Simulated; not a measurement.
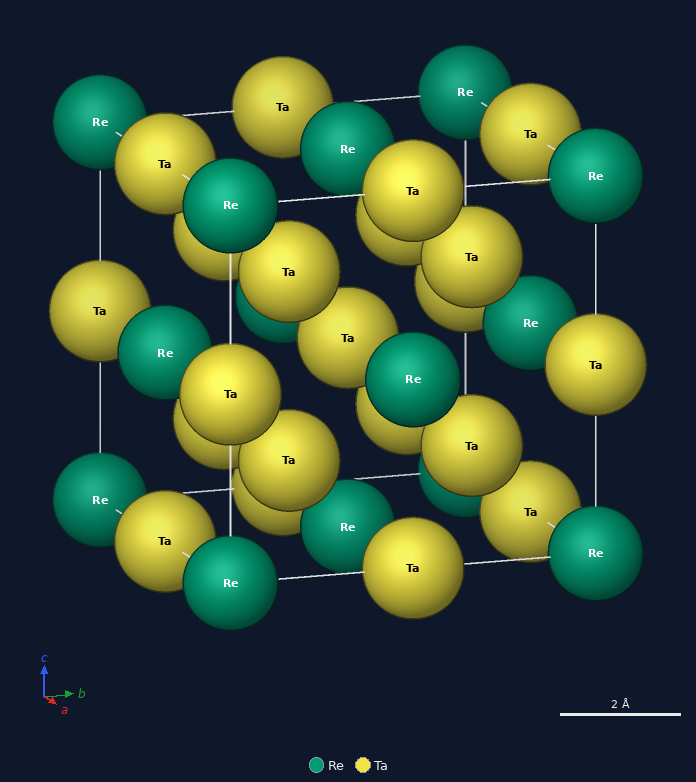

*The structure (spheres-only view of the cell 4 times as large as that of the calculation, set on its symmetry axes, seen slightly off an axis). An atom can appear more than once, as a periodic image.*

**Run report: Ta3Re, single-point calculation**

System: Ta3Re (Fm-3m, 4 atoms in the cell).
Method: DFT, r2SCAN, plane waves, PAW, no spin polarisation.

The structure derives from a Materials Project entry.

The input
```yaml
crystal:
  lattice:
    - [0.0, 3.2375174042, 3.2375174042]
    - [3.2375174042, 0.0, 3.2375174042]
    - [3.2375174042, 3.2375174042, 0.0]
  atoms:
    - { symbol: Re, position: [0.0, 0.0, 0.0] }
    - { symbol: Ta, position: [0.25, 0.25, 0.25] }
    - { symbol: Ta, position: [0.75, 0.75, 0.75] }
    - { symbol: Ta, position: [0.5, 0.5, 0.5] }
basis:
  ecutwfc: 500
  ecutrho_ratio: 4
kpoints:
  mp_grid: { grid: [8, 8, 8] }
hamiltonian:
  xc: r2scan
scf:
  occupations: { method: gaussian, width: 0.05 }
  mixing: { algorithm: anderson, beta: 0.05 }
output:
  forces: true
  stress: true
  write_density: true
  write_potential: true
  elf: true
  volumetric_format: npy
```

Launch command:
```bash
dft run input.yaml --threads 4 --pin off --max-ram 9216MiB --backend cpu --events-out ev --progress --plain --runs-dir out
```

Log
```
Engine: dft, aarch64-unknown-linux-gnu
Pseudopotentials: kind: paw
Pseudopotential: Re, paw, valence charge 15, recommended cutoff 500 eV (meta_gga), Re.paw
Pseudopotential: Ta, paw, valence charge 13, recommended cutoff 500 eV (meta_gga), Ta.paw
Functional definition: r2SCAN
  parameter k0 = 0.174
  parameter k1 = 0.065
  parameter a1 = 4.9479
  exchange = r2scan_x(k0 = k0, k1 = k1, a1 = a1)
  correlation = r2scan_c
Crystal: 4 atoms, lattice volume = 67.868 Å³
Basis set: ecut = 500 eV, 1759 PW (Γ), exchange–correlation on 144×144×144 points (64 copies of the dense FFT grid, shifted against one another)
Bands: 33, of which v1, the nominal top of the filled ones, is band 27 counted from 1 (26 counted from 0)
Symmetry: 48 space group operations
Space group: Fm-3m (ITA 225), of the structure as read, at distance tolerance 4.1e-5 Å
k-points: 29 of 512
Non-local potential: Re, projectors of the file, l = 0: 3, l = 1: 2, l = 2: 2, l = 3: 1
Non-local potential: Ta, projectors of the file, l = 0: 3, l = 1: 2, l = 2: 2, l = 3: 1
PAW form: soft (Blöchl's): semilocal exchange-correlation on the pseudo side does not see the compensation charge
PAW frozen core: Re, regenerated for the run's functional (the file was generated under x = pbe(κ = 0.804, μ = 0.2195149727645171), c = pbe(β = 0.06672455060314922))
PAW frozen core: Ta, regenerated for the run's functional (the file was generated under x = pbe(κ = 0.804, μ = 0.2195149727645171), c = pbe(β = 0.06672455060314922))
PAW one-centre angular grid: Re, 590 points (default); XC on 160 Gauss nodes
PAW one-centre angular grid: Ta, 590 points (default); XC on 160 Gauss nodes
Initial density: superposition of atomic densities (neutral atoms: chi_scale 0, normalization atom), corrected by the library's trained network
Initial wavefunctions: pseudopotential atomic-orbital guess
Functional: x = r2scan, c = r2scan; τ floored in thin density (d = 2e-4 eV/Å³)
SCF iter   1: F=—  HF=-40714.710637 eV  |F-HF|=—  |Δ(HF+E_count)|=         —  Δρ=7.22e-3  dr2=3.09e-2  dr2_τ=1.26e-1  ethr=1.77e-3  ⟨swp⟩=5.2  Hψ=3466  notcnv=0  defer=6
preconditioner: auto → none  [insulator: Δε(μ)=0.070 eV  Ē_g=5.078 eV  σ=0.050 eV  W_gap=0.67  n_scr=14 (ndim 8)  ℏωp=21.1 eV  f_vac=0.000  D(μ)=2.23/eV (n_scr^D=14)  ε∞_Penn≈18.3]
SCF iter   2: F=—  HF=-40714.769510 eV  |F-HF|=—  |Δ(HF+E_count)|=   5.89e-2  Δρ=6.78e-3  dr2=2.05e-2  dr2_τ=2.29e-3  ethr=5.71e-5  ⟨swp⟩=2.0  Hψ=1644  notcnv=0  defer=37  κ⁻¹=1.0e0(r=1)
SCF iter   3: F=—  HF=-40714.768840 eV  |F-HF|=—  |Δ(HF+E_count)|=   6.70e-4  Δρ=5.84e-3  dr2=1.07e-2  dr2_τ=1.98e-3  ethr=3.80e-5  ⟨swp⟩=1.0  Hψ=920  notcnv=0  defer=37  κ⁻¹=1.8e-2(r=2)
SCF iter   4: F=—  HF=-40714.768421 eV  |F-HF|=—  |Δ(HF+E_count)|=   4.18e-4  Δρ=4.53e-3  dr2=3.90e-3  dr2_τ=1.21e-3  ethr=1.97e-5  ⟨swp⟩=2.0  Hψ=1068  notcnv=0  defer=37  κ⁻¹=1.0e-3(r=3)
SCF iter   5: F=—  HF=-40714.768776 eV  |F-HF|=—  |Δ(HF+E_count)|=   3.54e-4  Δρ=3.87e-3  dr2=2.82e-3  dr2_τ=8.59e-4  ethr=7.23e-6  ⟨swp⟩=1.0  Hψ=920  notcnv=0  defer=37  κ⁻¹=2.5e-4(r=4)
SCF iter   6: F=—  HF=-40714.770098 eV  |F-HF|=—  |Δ(HF+E_count)|=   1.32e-3  Δρ=1.42e-3  dr2=4.32e-4  dr2_τ=1.06e-4  ethr=5.23e-6  ⟨swp⟩=2.0  Hψ=1228  notcnv=0  defer=37  κ⁻¹=9.3e-6(r=5)
SCF iter   7: F=—  HF=-40714.770232 eV  |F-HF|=—  |Δ(HF+E_count)|=   1.35e-4  Δρ=1.14e-3  dr2=3.13e-4  dr2_τ=6.65e-5  ethr=8.00e-7  ⟨swp⟩=1.0  Hψ=920  notcnv=0  defer=37  κ⁻¹=6.4e-6(r=6)
SCF iter   8: F=—  HF=-40714.770360 eV  |F-HF|=—  |Δ(HF+E_count)|=   1.28e-4  Δρ=7.74e-4  dr2=1.73e-4  dr2_τ=2.61e-5  ethr=5.79e-7  ⟨swp⟩=1.4  Hψ=943  notcnv=0  defer=37  κ⁻¹=2.9e-6(r=7)
SCF iter   9: F=—  HF=-40714.770382 eV  |F-HF|=—  |Δ(HF+E_count)|=   2.13e-5  Δρ=6.33e-4  dr2=1.17e-4  dr2_τ=1.69e-5  ethr=3.20e-7  ⟨swp⟩=1.0  Hψ=920  notcnv=0  defer=37  κ⁻¹=1.1e-5(r=7)
SCF iter  10: F=—  HF=-40714.770426 eV  |F-HF|=—  |Δ(HF+E_count)|=   4.47e-5  Δρ=8.70e-5  dr2=3.14e-6  dr2_τ=9.15e-7  ethr=2.16e-7  ⟨swp⟩=2.0  Hψ=1572  notcnv=0  defer=37  κ⁻¹=8.1e-6(r=7)
SCF iter  11: F=—  HF=-40714.770428 eV  |F-HF|=—  |Δ(HF+E_count)|=   1.54e-6  Δρ=6.64e-5  dr2=1.15e-6  dr2_τ=1.26e-7  ethr=5.82e-9  ⟨swp⟩=2.0  Hψ=1187  notcnv=0  defer=37  κ⁻¹=1.6e-5(r=7)
SCF iter  12: F=—  HF=-40714.770428 eV  |F-HF|=—  |Δ(HF+E_count)|=   1.52e-8  Δρ=6.20e-5  dr2=9.80e-7  dr2_τ=1.03e-7  ethr=2.12e-9  ⟨swp⟩=1.0  Hψ=920  notcnv=0  defer=37  κ⁻¹=1.6e-6(r=7)
SCF iter  13: F=—  HF=-40714.770428 eV  |F-HF|=—  |Δ(HF+E_count)|=   4.43e-7  Δρ=2.24e-5  dr2=1.68e-7  dr2_τ=2.28e-8  ethr=1.81e-9  ⟨swp⟩=2.0  Hψ=1664  notcnv=0  defer=37  κ⁻¹=1.0e-6(r=7)
SCF iter  14: F=-40714.770428 eV  HF=-40714.770428 eV  |F-HF|=2.30e-9  |Δ(HF+E_count)|=   9.52e-8  Δρ=4.83e-6  dr2=6.56e-9  dr2_τ=1.14e-9  ethr=1.85e-10  ⟨swp⟩=13.4  Hψ=6006  notcnv=0
SCF 1 converged in 14 iterations: F = -40714.770428 eV  dr2 = 6.56e-9
  greatest PAW one-centre occupation: 1.000 electrons in one spin orbital (limit 2), on the Re atom at site 0 (counted from 0), in its partial waves of l = 0
```

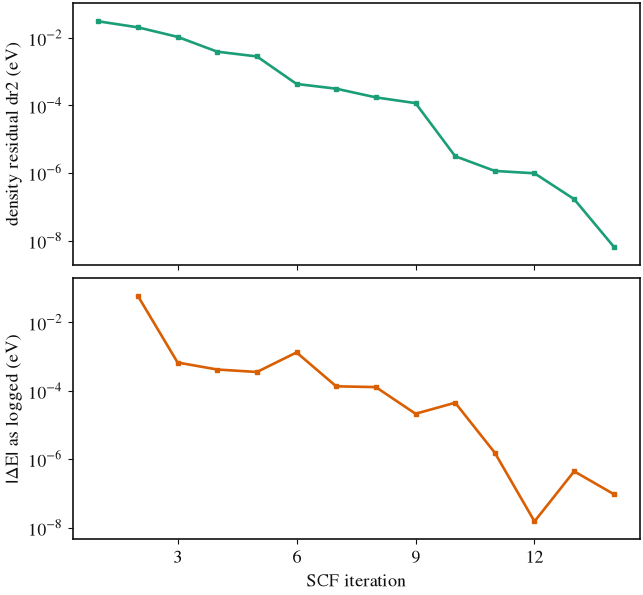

*Convergence of the self-consistent field: density residual dr2 and size of the energy change against the SCF iteration.*

The residual falls at every step.

```
SCF converged after 14 iterations
Stability not checked: this state was not tested for a lower state beside it, because the mixer in use, unlike msr1, does not test its closes by its own steps (another_mixer; see scf.mixing.algorithm and scf.lower_state_search)
Free energy (F): -40714.770428 eV
Harris-Foulkes:  -40714.770428 eV  (|F-HF|=2.30e-9)
Internal energy: -40714.767242 eV  (E = F + TS)
E sigma→0 (E₀):  -40714.768835 eV
Entropy (-TS):   -0.003187 eV (-0.797 meV/atom)
Fermi energy:    19.947382 eV
--- Per-component energies (eV) ---
  E_band       = -439.514946
  E_kinetic    = 1642.121940
  E_local      = -2439.159713  (includes V_loc(G=0)·N_el)
  E_nonlocal   = 95.420071
  E_hartree    = 861.119199
  E_xc         = -1000.515505
  E_vxc        = -1007.340912  (∫ρ·V_xc dr)
  E_paw        = -33958.780864  (= ΣΔE_a)
  E_vpaw       = -504.212854  (= ΣTr[D̂ρ^β])
  E_aug_tail   = 0.000211  (compensation charges beyond the density's cutoff)
  E_vtau       = 51.418075  (kinetic-family band-sum trace: ∫τ·v_τ [+ j·A + Jᵃ·Aᵃ] dr)
  E_ewald      = -5912.232868
  E_core_change = -2.739711  (= ΣΔE_core)
  E_smearing   = -0.003187  (= −TS)
  E_closure    = 0.000000  (closes the sum)
  Σ components = -40714.770428   (vs F -40714.770428, Δ=0.00e0)
--- Forces (eV/Å), atoms counted from 1 ---
  atom   1  Re    -0.00000000    -0.00000000    -0.00000000
  atom   2  Ta     0.00000000     0.00000000    -0.00000000
  atom   3  Ta     0.00000000    -0.00000000    -0.00000000
  atom   4  Ta     0.00000000     0.00000000    -0.00000000
  max |Σ_I F_I| component: 1.85e-17 eV/Å
--- Stress (GPa, compression-positive) ---
       -1.073606      -0.000000      -0.000000
       -0.000000      -1.073606       0.000000
       -0.000000      -0.000000      -1.073606
  P = ⅓ Tr σ = -1.0736 GPa (-10.736 kbar)
--- Band table (eV; the first three rows and the last of 29) ---
  k-point 0: bands = ["-61.4863", "-49.0541", "-48.9896", "-48.7023", "-22.7472", "-22.7472", "-22.7472", "-15.1168", "-15.1168", "-15.1168", "-15.0430", "-15.0430", "-15.0430", "-14.3845", "-14.3845", "-14.3845", "11.0997", "15.2650", "15.2650", "17.6547", "17.6547", "17.6547", "18.1959", "18.1959", "18.1959", "20.1554", "20.1554", "20.1554", "22.8127", "22.8127", "24.9816", "24.9816", "25.5539"]
  k-point 1: bands = ["-61.4862", "-49.0499", "-48.9909", "-48.7054", "-22.7477", "-22.7477", "-22.7471", "-15.1877", "-15.1591", "-15.1591", "-15.0033", "-15.0033", "-14.9423", "-14.4166", "-14.3806", "-14.3806", "11.3814", "15.4479", "15.4479", "17.1723", "17.5656", "17.5656", "18.1500", "18.2864", "18.2864", "20.0181", "20.0181", "20.4156", "22.7631", "22.7631", "24.6464", "24.8628", "24.8628"]
  k-point 2: bands = ["-61.4862", "-49.0389", "-48.9948", "-48.7131", "-22.7488", "-22.7488", "-22.7467", "-15.2192", "-15.2155", "-15.2155", "-14.9536", "-14.9536", "-14.8693", "-14.4633", "-14.3709", "-14.3709", "12.1709", "15.9632", "15.9632", "16.6660", "17.4251", "17.4898", "17.4898", "18.3429", "18.3429", "19.5850", "19.5850", "21.0720", "22.1695", "22.7492", "22.7492", "24.4927", "24.4927"]
  k-point 28: bands = ["-61.4861", "-49.0071", "-49.0071", "-48.7340", "-22.7546", "-22.7479", "-22.7479", "-15.4414", "-15.1893", "-15.1893", "-15.0519", "-14.7800", "-14.7790", "-14.4260", "-14.4260", "-14.3297", "15.0911", "15.3540", "15.3540", "15.4018", "17.9485", "18.2879", "18.4727", "18.4727", "19.0441", "19.1251", "19.2314", "19.2314", "21.7593", "22.2300", "22.2300", "22.5955", "24.7344"]
```

File rho_z.tsv
```
# z_ang	rho[e/angstrom^3]
# format = dft-planar-average/11
# lattice	0.000000000	3.237517404	3.237517404
# lattice	3.237517404	0.000000000	3.237517404
# lattice	3.237517404	3.237517404	0.000000000
# sites	4
# site	75	0.000000000	0.000000000	0.000000000
# site	73	1.618758702	1.618758702	1.618758702
# site	73	4.856276106	4.856276106	4.856276106
# site	73	3.237517404	3.237517404	3.237517404
0.000000	8.767387e-1
0.127182	8.766179e-1
0.254363	8.739984e-1
0.381545	8.651022e-1
0.508727	8.485142e-1
0.635908	8.256079e-1
0.763090	7.999104e-1
0.890272	7.759093e-1
1.017454	7.578358e-1
1.144635	7.497357e-1
1.271817	7.536942e-1
1.398999	7.666376e-1
1.526180	7.811716e-1
1.653362	7.895159e-1
1.780544	7.868559e-1
1.907725	7.735591e-1
2.034907	7.548006e-1
2.162089	7.382528e-1
2.289271	7.315760e-1
2.416452	7.382528e-1
2.543634	7.548006e-1
2.670816	7.735591e-1
2.797997	7.868559e-1
2.925179	7.895159e-1
3.052361	7.811716e-1
3.179542	7.666376e-1
3.306724	7.536942e-1
3.433906	7.497357e-1
3.561087	7.578358e-1
3.688269	7.759093e-1
3.815451	7.999104e-1
3.942633	8.256079e-1
4.069814	8.485142e-1
4.196996	8.651022e-1
4.324178	8.739984e-1
4.451359	8.766179e-1
```

File v_z.tsv
```
# z_ang	v_es[eV]	v_tot[eV]
# format = dft-planar-average/11
# xc	r2scan
# density_cutoff_ev	2000
# datasets	Re=:simpson_from_first_knot:soft:shift=0	Ta=:simpson_from_first_knot:soft:shift=0
# lattice	0.000000000	3.237517404	3.237517404
# lattice	3.237517404	0.000000000	3.237517404
# lattice	3.237517404	3.237517404	0.000000000
# sites	4
# site	75	0.000000000	0.000000000	0.000000000
# site	73	1.618758702	1.618758702	1.618758702
# site	73	4.856276106	4.856276106	4.856276106
# site	73	3.237517404	3.237517404	3.237517404
0.000000	8.792779e0	-6.014071e0
0.127182	8.790789e0	-6.046229e0
0.254363	8.780867e0	-6.069155e0
0.381545	8.775423e0	-6.066007e0
0.508727	8.800225e0	-6.037030e0
0.635908	8.876101e0	-5.819454e0
0.763090	9.021989e0	-5.433629e0
0.890272	9.222230e0	-5.073242e0
1.017454	9.392369e0	-4.792663e0
1.144635	9.450117e0	-4.662575e0
1.271817	9.422083e0	-4.711567e0
1.398999	9.399536e0	-4.779635e0
1.526180	9.399690e0	-4.851576e0
1.653362	9.385345e0	-4.984053e0
1.780544	9.329695e0	-5.041724e0
1.907725	9.237156e0	-4.968974e0
2.034907	9.141560e0	-4.880851e0
2.162089	9.068612e0	-4.825408e0
2.289271	9.039491e0	-4.802089e0
2.416452	9.068612e0	-4.825408e0
2.543634	9.141560e0	-4.880851e0
2.670816	9.237156e0	-4.968974e0
2.797997	9.329695e0	-5.041724e0
2.925179	9.385345e0	-4.984053e0
3.052361	9.399690e0	-4.851576e0
3.179542	9.399536e0	-4.779635e0
3.306724	9.422083e0	-4.711567e0
3.433906	9.450117e0	-4.662575e0
3.561087	9.392369e0	-4.792663e0
3.688269	9.222230e0	-5.073242e0
3.815451	9.021989e0	-5.433629e0
3.942633	8.876101e0	-5.819454e0
4.069814	8.800225e0	-6.037030e0
4.196996	8.775423e0	-6.066007e0
4.324178	8.780867e0	-6.069155e0
4.451359	8.790789e0	-6.046229e0
```

Key numbers

- outcome: converged
- space group (tolerance 0.01 Å): Fm-3m (225)
- electrons treated: 54
- free energy: −40714.7704 eV
- Fermi energy: 19.947 eV
- pressure: −1.07 GPa
- largest force (length of the vector): under 0.001 eV/Å
- hardware: 4 threads of Arm Neoverse V2, 24 GiB of memory available, shared host
- wall time: 3.7 s (CPU time 14 s)
- peak memory: 0.6 GiB

Remarks

Settings chosen away from the usual ones: scf.mixing.algorithm = "anderson", scf.mixing.beta = 0.05, kpoints.mp_grid.grid = [8, 8, 8]. These settings are looser than, or depart from, a standard set-up, so the numbers are not reference values for this system. Spin–orbit coupling is left out, which matters for Re and Ta.
